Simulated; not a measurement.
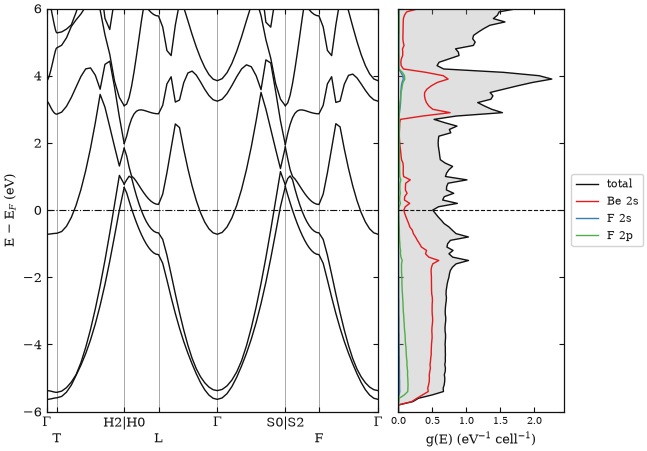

Band structure and density of states. Energies are counted from the Fermi level. The partial curves are projected on Löwdin-orthogonalised atomic shells; they sum to less than the total at higher energies, where shells without a projector contribute.

Question: What lattice type does the k path imply?

Answer: A rhombohedral lattice: the path Γ–T–H2|H0–L–Γ–S0|S2–F–Γ runs through the special points of its Brillouin zone.

System: Be₃F₂, space group R-3m, 5 atoms in the cell.

Computed with an electronic-structure code: DFT PBE, scalar-relativistic, plane waves, PAW, no spin polarisation, 18×18×18 k mesh, Gaussian smearing of 0.1 eV.

Question: Is there a gap at the Fermi level?

Answer: A metal: 3 bands cross the Fermi level along this path.

Question: On which lines of the path do bands cross the Fermi level?

Answer: Bands cross the Fermi level on T–H2, H0–L, L–Γ, Γ–S0, S2–F and F–Γ, and not on Γ–T.

Question: What is the density of states at the Fermi level?

Answer: The density of states at the Fermi level is about 0.62 per eV and cell (mean within 0.25 eV), or 0.12 per atom.

Question: Which levels at F lie nearest to the Fermi level?

Answer: At F the nearest levels lie 0.68 eV below and 0.17 eV above the Fermi level.

The structure is an invented one, so it need not be a known or stable phase.

Time and hardware: the PBE single point behind this (5 atoms in its input) needed 2.7 min (wall time) on one thread of Arm Neoverse V2, with a peak memory of 1.1 GiB. Launch command: `dft run input.yaml --threads 1 --pin off --max-ram 2560MiB --backend cpu --events-out ev --progress --plain --runs-dir out`. The host was shared, so the time is rough. The program was a development build.
